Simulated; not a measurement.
**CH4BFN2: one molecule under many settings**

How do the results and run time of CH4BFN2 respond when the settings are drawn wide?

Computed with an electronic-structure code, Gaussian basis. Level: the settings change from run to run.

## (1) The relaxed structure

The geometry comes from an earlier relaxation with PBE0-D4 in a triple-zeta def2 set; it is a stationary point, not always the lowest conformer.

9 atoms, charge 0, spin multiplicity 1.

Atoms are counted from 1 here; the program's logs count them from 0.

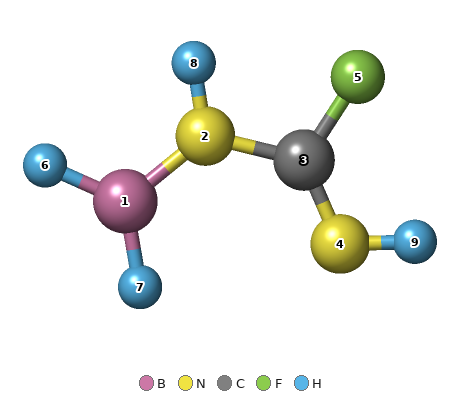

The structure; boron pink, nitrogen yellow, carbon grey, fluorine green, hydrogen blue; atoms are numbered from 1 in the order of the file.

## (2) CAM-B3LYP/def2-SVPD

Options: atoms shaken by 0.08 Å, D3(BJ) with three-body dispersion, high accuracy, the search for lower states set to full.

The input, in.yaml:

```yaml
crystal:
  periodic: [false, false, false]
  atoms:
    - {symbol: B, position_ang: [-0.640516, 0.624801, -1.270460]}
    - {symbol: N, position_ang: [0.229735, -0.042189, -0.579497]}
    - {symbol: C, position_ang: [0.230619, -0.227854, 0.821760]}
    - {symbol: N, position_ang: [-0.715418, -0.131457, 1.509727]}
    - {symbol: F, position_ang: [1.490639, -1.025858, 1.092600]}
    - {symbol: H, position_ang: [-0.344477, 0.743545, -2.506290]}
    - {symbol: H, position_ang: [-1.476702, 1.045745, -0.696942]}
    - {symbol: H, position_ang: [1.170079, -0.358467, -0.928838]}
    - {symbol: H, position_ang: [-0.457189, -0.483274, 2.504089]}
basis:
  gaussian: {orbitals: def2-SVPD}
hamiltonian: {xc: {name: CAM-B3LYP}, dispersion: d3bjatm}
accuracy: high
scf: {lower_state_search: full}
output: {forces: true}
```

The run is started by

```bash
> dft run in.yaml --threads 2 --pin off --events-out ev --progress --plain --max-ram 4352MiB
```

What it wrote (excerpt; [...] marks lines left out):

```text
Functional definition: CAM-B3LYP
  name "CAM-B3LYP"
  cite "Yanai, Tew & Handy, Chem. Phys. Lett. 393, 51 (2004) doi:10.1016/j.cplett.2004.06.011"
  cite "Iikura, Tsuneda, Yanai & Hirao, J. Chem. Phys. 115, 3540 (2001) doi:10.1063/1.1383587"
  cite "Becke, Phys. Rev. A 38, 3098 (1988) doi:10.1103/PhysRevA.38.3098"
  cite "Lee, Yang & Parr, Phys. Rev. B 37, 785 (1988) doi:10.1103/PhysRevB.37.785"
  cite "Vosko, Wilk & Nusair, Can. J. Phys. 58, 1200 (1980) doi:10.1139/p80-159"
[...]
  # Exact exchange under (alpha + beta erf(omega r))/r, Becke's under what is left of 1/r.
[...]
2850 factors; integrals over basis functions are off by at most 3.6e-9 eV
585 factors; integrals over basis functions are off by at most 1.8e-9 eV
[...]
mean field -7466.38753486 eV, -274.3846810067 hartree, gradient 7.2e-8 eV, S^2 0.000000; 0 other end points of the search recorded, 0 dependent functions left out
[...]
reference -7466.38755584 eV, -274.3846817779 hartree; 19, 19 occupied and 116, 116 virtual orbitals, 2850 factors
Total energy: -7466.49879438 eV, -274.3887697187 hartree
Atom 0 at    -0.640516     0.624801    -1.270460 Å, force    -0.735241     1.771206    -5.617707 eV/Å
Atom 1 at     0.229735    -0.042189    -0.579497 Å, force     6.681454    -2.966115     3.612669 eV/Å
Atom 2 at     0.230619    -0.227854     0.821760 Å, force     5.306255    -3.260458    -5.815813 eV/Å
Atom 3 at    -0.715418    -0.131457     1.509727 Å, force    -2.936093    -0.031803     7.271846 eV/Å
Atom 4 at     1.490639    -1.025858     1.092600 Å, force    -2.395454     2.040612     0.067887 eV/Å
Atom 5 at    -0.344477     0.743545    -2.506290 Å, force    -0.733324     0.003634     1.340288 eV/Å
Atom 6 at    -1.476702     1.045745    -0.696942 Å, force    -2.644431     1.313229     1.043013 eV/Å
Atom 7 at     1.170079    -0.358467    -0.928838 Å, force    -1.511248     0.358311     0.012205 eV/Å
Atom 8 at    -0.457189    -0.483274     2.504089 Å, force    -1.031918     0.771384    -1.914387 eV/Å
Dipole moment:     0.158482    -0.040187     0.115298 e Å
```

It took 12 s on 2 threads of Arm Neoverse V1, shared host; peak memory 0.68 GiB.

Largest force 8.521 eV/Å, dipole 0.96 D.

## (3) wPBEh/def2-TZVPP

The input, in.yaml:

```yaml
crystal:
  periodic: [false, false, false]
  atoms:
    - {symbol: B, position_ang: [-0.590083, 0.620061, -1.288299]}
    - {symbol: N, position_ang: [0.400552, -0.056798, -0.552793]}
    - {symbol: C, position_ang: [0.364006, -0.381940, 0.787260]}
    - {symbol: N, position_ang: [-0.550321, -0.129899, 1.593397]}
    - {symbol: F, position_ang: [1.499265, -1.035548, 1.115691]}
    - {symbol: H, position_ang: [-0.363930, 0.804935, -2.445405]}
    - {symbol: H, position_ang: [-1.585962, 0.971196, -0.745327]}
    - {symbol: H, position_ang: [1.249876, -0.361332, -1.003344]}
    - {symbol: H, position_ang: [-0.334805, -0.477075, 2.521620]}
basis:
  gaussian: {orbitals: def2-TZVPP}
hamiltonian: {xc: {name: wPBEh}}
output: {forces: true}
```

Same command.

What it wrote (excerpt; [...] marks lines left out):

```text
Functional definition: wPBEh
  name "wPBEh"
  cite "Heyd, Scuseria & Ernzerhof, J. Chem. Phys. 118, 8207 (2003) doi:10.1063/1.1564060"
  cite "Krukau, Vydrov, Izmaylov & Scuseria, J. Chem. Phys. 125, 224106 (2006) doi:10.1063/1.2404663"
  cite "Heyd & Scuseria, J. Chem. Phys. 120, 7274 (2004) doi:10.1063/1.1668634"
  cite "Ernzerhof & Perdew, J. Chem. Phys. 109, 3313 (1998) doi:10.1063/1.476928"
  cite "Perdew, Burke & Ernzerhof, Phys. Rev. Lett. 77, 3865 (1996) doi:10.1103/PhysRevLett.77.3865"
  parent pbe
[...]
1051 factors; their error is unknown
95 factors; integrals over basis functions are off by at most 6.3e-7 eV
[...]
mean field -7471.37207287 eV, -274.5678594000 hartree, gradient 5.6e-6 eV, S^2 0.000000; 0 other end points of the search recorded, 0 dependent functions left out
[...]
reference -7471.37211162 eV, -274.5678608242 hartree; 19, 19 occupied and 192, 192 virtual orbitals, 1051 factors
Total energy: -7471.37211162 eV, -274.5678608242 hartree
Atom 0 at    -0.590083     0.620061    -1.288299 Å, force    -0.023500     0.017233    -0.025851 eV/Å
Atom 1 at     0.400552    -0.056798    -0.552793 Å, force     0.044516    -0.019336    -0.009053 eV/Å
Atom 2 at     0.364006    -0.381940     0.787260 Å, force    -0.060996     0.032998    -0.013050 eV/Å
Atom 3 at    -0.550321    -0.129899     1.593397 Å, force     0.033165    -0.029179     0.046624 eV/Å
Atom 4 at     1.499265    -1.035548     1.115691 Å, force     0.049480    -0.027342     0.014789 eV/Å
Atom 5 at    -0.363930     0.804935    -2.445405 Å, force    -0.006170    -0.003567     0.027062 eV/Å
Atom 6 at    -1.585962     0.971196    -0.745327 Å, force     0.024774    -0.007343    -0.014871 eV/Å
Atom 7 at     1.249876    -0.361332    -1.003344 Å, force    -0.042199     0.015281     0.019470 eV/Å
Atom 8 at    -0.334805    -0.477075     2.521620 Å, force    -0.019071     0.021256    -0.045120 eV/Å
Dipole moment:     0.333850    -0.138026    -0.110123 e Å
```

Wall time 5.5 s (2 threads of Arm Neoverse V1, shared host); peak memory 0.45 GiB.

Largest force 0.071 eV/Å, dipole 1.81 D.

## (4) PBEsol/cc-pVDZ

Options: atoms shaken by 0.08 Å, D3(BJ) with three-body dispersion.

The input, in.yaml:

```yaml
crystal:
  periodic: [false, false, false]
  atoms:
    - {symbol: B, position_ang: [-0.520752, 0.593649, -1.303654]}
    - {symbol: N, position_ang: [0.413496, 0.075487, -0.658043]}
    - {symbol: C, position_ang: [0.258026, -0.352480, 0.700936]}
    - {symbol: N, position_ang: [-0.533988, -0.118264, 1.528747]}
    - {symbol: F, position_ang: [1.430747, -1.091823, 0.884057]}
    - {symbol: H, position_ang: [-0.395129, 0.775079, -2.507684]}
    - {symbol: H, position_ang: [-1.575983, 1.059316, -0.748727]}
    - {symbol: H, position_ang: [1.323691, -0.343966, -0.967332]}
    - {symbol: H, position_ang: [-0.339135, -0.340615, 2.508853]}
basis:
  gaussian: {orbitals: cc-pVDZ}
hamiltonian: {xc: {name: PBEsol}, dispersion: d3bjatm}
output: {forces: true}
```

Launched as before.

What it wrote (excerpt; [...] marks lines left out):

```text
Functional definition: PBEsol
  name "PBEsol"
  cite "Perdew et al., Phys. Rev. Lett. 100, 136406 (2008) doi:10.1103/PhysRevLett.100.136406"
  cite "Perdew, Burke & Ernzerhof, Phys. Rev. Lett. 77, 3865 (1996) doi:10.1103/PhysRevLett.77.3865"
  parent pbesol
[...]
1098 factors; their error is unknown
[...]
mean field -7438.98472008 eV, -273.3776461380 hartree, gradient 3.6e-5 eV, S^2 0.000000; 0 other end points of the search recorded, 0 dependent functions left out
[...]
reference -7438.98475189 eV, -273.3776473070 hartree; 19, 19 occupied and 71, 71 virtual orbitals, 1098 factors
Total energy: -7439.03893622 eV, -273.3796385443 hartree
Atom 0 at    -0.520752     0.593649    -1.303654 Å, force    -7.747258     5.045145    -5.413782 eV/Å
Atom 1 at     0.413496     0.075487    -0.658043 Å, force     6.266698    -4.829408     5.834986 eV/Å
Atom 2 at     0.258026    -0.352480     0.700936 Å, force     6.624032    -1.347515    -5.283415 eV/Å
Atom 3 at    -0.533988    -0.118264     1.528747 Å, force    -5.386831     2.085793     4.888409 eV/Å
Atom 4 at     1.430747    -1.091823     0.884057 Å, force     0.096219    -0.292611     0.623243 eV/Å
Atom 5 at    -0.395129     0.775079    -2.507684 Å, force     0.024580    -0.014162     0.062336 eV/Å
Atom 6 at    -1.575983     1.059316    -0.748727 Å, force     1.018069    -0.733656    -0.362470 eV/Å
Atom 7 at     1.323691    -0.343966    -0.967332 Å, force    -0.864382     0.510175    -0.247787 eV/Å
Atom 8 at    -0.339135    -0.340615     2.508853 Å, force    -0.031128    -0.423760    -0.101519 eV/Å
Dipole moment:     0.336961    -0.192039     0.212367 e Å
```

Wall time 1.3 s (2 threads of Arm Neoverse V1, shared host).

Largest force 10.714 eV/Å, dipole 2.12 D.

## (5) r2SCAN50/x2c-TZVPPall

Options: charge +1, multiplicity 2, finite nuclei.

The input, in.yaml:

```yaml
crystal:
  periodic: [false, false, false]
  atoms:
    - {symbol: B, position_ang: [-0.590083, 0.620061, -1.288299]}
    - {symbol: N, position_ang: [0.400552, -0.056798, -0.552793]}
    - {symbol: C, position_ang: [0.364006, -0.381940, 0.787260]}
    - {symbol: N, position_ang: [-0.550321, -0.129899, 1.593397]}
    - {symbol: F, position_ang: [1.499265, -1.035548, 1.115691]}
    - {symbol: H, position_ang: [-0.363930, 0.804935, -2.445405]}
    - {symbol: H, position_ang: [-1.585962, 0.971196, -0.745327]}
    - {symbol: H, position_ang: [1.249876, -0.361332, -1.003344]}
    - {symbol: H, position_ang: [-0.334805, -0.477075, 2.521620]}
basis:
  gaussian: {orbitals: x2c-TZVPPall, nuclear_model: gaussian}
total_charge: 1
magnetization: {spin_polarized: true, initial_magnetization: 1}
hamiltonian: {xc: {name: r2SCAN50}}
```

Launched as before.

What it wrote (excerpt; [...] marks lines left out):

```text
Functional definition: r2SCAN50
  name "r2SCAN50"
  cite "Bursch, Neugebauer, Ehlert & Grimme, J. Chem. Phys. 156, 134105 (2022) doi:10.1063/5.0086040"
  cite "Furness, Kaplan, Ning, Perdew & Sun, J. Phys. Chem. Lett. 11, 8208 (2020) doi:10.1021/acs.jpclett.0c02405"
  cite "Furness, Kaplan, Ning, Perdew & Sun, J. Phys. Chem. Lett. 11, 9248 (2020) doi:10.1021/acs.jpclett.0c03077"
  parent r2scan
[...]
1180 factors; their error is unknown
[...]
mean field -7467.29325744 eV, -274.4179656979 hartree, gradient 2.0e-5 eV, S^2 0.808887; 2 other end points of the search recorded, 0 dependent functions left out
reference -7467.29326429 eV, -274.4179659494 hartree; 19, 18 occupied and 192, 193 virtual orbitals, 1180 factors
Total energy: -7467.29326429 eV, -274.4179659494 hartree
Relativity: scalar
```

Wall time 35 s (2 threads of Arm Neoverse V1, shared host); peak memory 0.79 GiB.

⟨S²⟩ 0.809.

## (6) SPW92/cc-pVTZ-DK

Set apart from the defaults: a grid of angular degree 11, relativity set to scalar, the search for lower states set to full.

in.yaml: that of step 5 with these lines changed.

```diff
@@ -13,5 +13,5 @@
 basis:
-  gaussian: {orbitals: x2c-TZVPPall, nuclear_model: gaussian}
-total_charge: 1
-magnetization: {spin_polarized: true, initial_magnetization: 1}
-hamiltonian: {xc: {name: r2SCAN50}}
+  gaussian: {orbitals: cc-pVTZ-DK, final_grid: {core_spheres: 5, valence_spheres: 4, degree: 11}}
+hamiltonian: {xc: {name: SPW92}, pseudopotentials: {relativity: scalar}}
+scf: {lower_state_search: full}
+output: {forces: true}
```

The command is unchanged.

What it wrote (excerpt; [...] marks lines left out):

```text
Functional definition: SPW92
  name "SPW92"
  cite "Dirac, Proc. Camb. Phil. Soc. 26, 376 (1930) doi:10.1017/S0305004100016108"
  cite "Slater, Phys. Rev. 81, 385 (1951) doi:10.1103/PhysRev.81.385"
  cite "Perdew & Wang, Phys. Rev. B 45, 13244 (1992) doi:10.1103/PhysRevB.45.13244"
[...]
1120 factors; their error is unknown
[...]
mean field -7424.15182850 eV, -272.8325474264 hartree, gradient 2.4e-5 eV, S^2 0.000000; 0 other end points of the search recorded, 0 dependent functions left out
[...]
reference -7424.15185694 eV, -272.8325484715 hartree; 19, 19 occupied and 187, 187 virtual orbitals, 1120 factors
Total energy: -7424.15185694 eV, -272.8325484715 hartree
Relativity: scalar
Atom 0 at    -0.590083     0.620061    -1.288299 Å, force     0.310231    -0.177861     0.094564 eV/Å
Atom 1 at     0.400552    -0.056798    -0.552793 Å, force    -0.770662     0.334000     0.187387 eV/Å
Atom 2 at     0.364006    -0.381940     0.787260 Å, force     0.025193    -0.009080    -0.034240 eV/Å
Atom 3 at    -0.550321    -0.129899     1.593397 Å, force    -0.270136     0.186977    -0.184986 eV/Å
Atom 4 at     1.499265    -1.035548     1.115691 Å, force     0.074445     0.000130    -0.130261 eV/Å
Atom 5 at    -0.363930     0.804935    -2.445405 Å, force     0.087782    -0.011854    -0.121552 eV/Å
Atom 6 at    -1.585962     0.971196    -0.745327 Å, force    -0.115693     0.023976     0.132086 eV/Å
Atom 7 at     1.249876    -0.361332    -1.003344 Å, force     0.537454    -0.204620    -0.247218 eV/Å
Atom 8 at    -0.334805    -0.477075     2.521620 Å, force     0.121387    -0.141667     0.304219 eV/Å
Dipole moment:     0.357174    -0.161790    -0.062301 e Å
```

It took 1.5 s on 2 threads of Arm Neoverse V1, shared host.

Largest force 0.861 eV/Å, dipole 1.91 D.

## (7) CCSD(T)/6-31G*

Options: density fitting with cc-pVTZ-jkfit, the search for lower states set to full.

in.yaml: that of step 6 with these lines changed.

```diff
@@ -13,5 +13,5 @@
 basis:
-  gaussian: {orbitals: cc-pVTZ-DK, final_grid: {core_spheres: 5, valence_spheres: 4, degree: 11}}
-hamiltonian: {xc: {name: SPW92}, pseudopotentials: {relativity: scalar}}
+  gaussian: {orbitals: "6-31G*", fitting: {mean_field: cc-pVTZ-jkfit}}
+hamiltonian: {xc: {name: HF}}
+correlation: {method: ccsd_t}
 scf: {lower_state_search: full}
-output: {forces: true}
```

The command is unchanged.

What it wrote (excerpt; [...] marks lines left out):

```text
Functional definition: HF
  name "HF"
  cite "Fock, Z. Phys. 61, 126 (1930) doi:10.1007/BF01340294"
  parent pbe
[...]
515 factors; integrals over basis functions are off by at most 1.6e-1 eV
[...]
mean field -7435.26668945 eV, -273.2410110324 hartree, gradient 8.9e-7 eV, S^2 0.000000; 0 other end points of the search recorded, 0 dependent functions left out
5 core orbitals not correlated: weight in the atoms' cores, before any rotation towards them, 1.000 or more for the frozen orbitals, at most 0.000 for the correlated occupied ones
reference -7435.26668945 eV, -273.2410110324 hartree; 14, 14 occupied and 64, 64 virtual orbitals, 515 factors
second order -18.72010563 eV of doubles, -0.00000000 eV of singles
cycle   1  -18.89989961 eV  change   -1.8e-1 eV  update   1.1e-1
[...]
cycle  10  -19.53851173 eV  change   -1.5e-5 eV  update   1.3e-5
perturbative correction -0.59862595 eV, -0.0219990981 hartree
Total energy: -7455.40382713 eV, -273.9810371929 hartree
```

Run time: 3.3 s. Hardware: 2 threads of Arm Neoverse V1, shared host.

T1 0.015.

## (8) wB97M-V/6-31++G**

Set apart from the defaults: atoms shaken by 0.15 Å, relativity set to none.

The input, in.yaml:

```yaml
crystal:
  periodic: [false, false, false]
  atoms:
    - {symbol: B, position_ang: [-0.564459, 0.747658, -1.310681]}
    - {symbol: N, position_ang: [0.398939, 0.224973, -0.315563]}
    - {symbol: C, position_ang: [0.463188, -0.117914, 0.837002]}
    - {symbol: N, position_ang: [-0.693486, 0.062281, 1.674828]}
    - {symbol: F, position_ang: [1.410442, -1.028450, 1.447986]}
    - {symbol: H, position_ang: [-0.501982, 0.783947, -2.329883]}
    - {symbol: H, position_ang: [-1.638735, 1.044814, -0.804221]}
    - {symbol: H, position_ang: [1.313003, -0.168978, -1.006169]}
    - {symbol: H, position_ang: [-0.277579, -0.544867, 2.521076]}
basis:
  gaussian: {orbitals: "6-31++G**"}
hamiltonian: {xc: {name: wB97M-V}, pseudopotentials: {relativity: none}}
```

Launched as before.

What it wrote (excerpt; [...] marks lines left out):

```text
Functional definition: wB97M-V
  name "wB97M-V"
  cite "Mardirossian & Head-Gordon, J. Chem. Phys. 144, 214110 (2016) doi:10.1063/1.4952647"
  cite "Becke, J. Chem. Phys. 107, 8554 (1997) doi:10.1063/1.475007"
  cite "Vydrov & Van Voorhis, J. Chem. Phys. 133, 244103 (2010) doi:10.1063/1.3521275"
  # Of w^i u^j: cxij and so on, Table III.
[...]
  gx(w, u) = 1 - cx + cx01*u + cx10*w
  gss(w, u) = css00 + css04*u^4 + css10*w + css20*w^2 + css43*w^4*u^3
  gos(w, u) = cos00 + cos10*w + (cos20 + cos21*u)*w^2 + (cos60 + cos61*u)*w^6
[...]
      + integral(e_c_pw_mod_opposite_spin*gos(b97_w_opposite, b97_u_opposite)) + vv10(b, c)
1165 factors; their error is unknown
286 factors; integrals over basis functions are off by at most 1.9e-5 eV
[...]
mean field -7469.79452448 eV, -274.5098855662 hartree, gradient 8.2e-5 eV, S^2 0.000000; 0 other end points of the search recorded, 0 dependent functions left out
reference -7469.79461826 eV, -274.5098890125 hartree; 19, 19 occupied and 100, 100 virtual orbitals, 1165 factors
Total energy: -7469.79461826 eV, -274.5098890125 hartree
```

Run time: 7.5 s. Hardware: 2 threads of Arm Neoverse V1, shared host.

## (9) All runs side by side

```csv
level,charge,multiplicity,geometry,functions,energy (eV),time
CAM-B3LYP/def2-SVPD,0,1,shaken,135,-7466.499,12 s
wPBEh/def2-TZVPP,0,1,relaxed,211,-7471.372,5.5 s
PBEsol/cc-pVDZ,0,1,shaken,90,-7439.039,1.3 s
r2SCAN50/x2c-TZVPPall,1,2,relaxed,211,-7467.293,35 s
SPW92/cc-pVTZ-DK,0,1,relaxed,206,-7424.152,1.5 s
CCSD(T)/6-31G*,0,1,relaxed,83,-7455.404,3.3 s
wB97M-V/6-31++G**,0,1,shaken,119,-7469.795,7.5 s
```

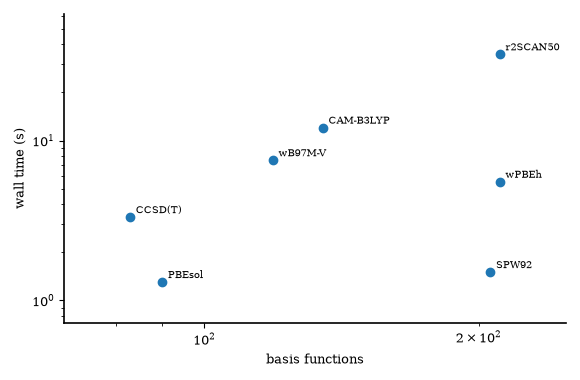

Wall time against the number of basis functions (shared host).

## (10) Summary of results

| quantity | value |
| --- | --- |
| runs | 7 |
| quickest | PBEsol/cc-pVDZ, 1.3 s |
| slowest | r2SCAN50/x2c-TZVPPall, 35 s |
| spread of total energies, same state and geometry | 47.2 eV |
| dipole, same state and geometry | 1.81 to 1.91 D |

In words: Run time spans a factor of 27, from PBEsol/cc-pVDZ to r2SCAN50/x2c-TZVPPall. The jobs differ in tasks and options as well as level. Total energies at one charge and spin differ by 47 eV between levels, so only differences within one level mean anything. At the PBE0-D4/def2-TZVP geometry and in the same state, runs without warnings or point charges leave forces up to 0.86 eV/Å (SPW92/cc-pVTZ-DK), against 10.7 eV/Å where the atoms were moved.
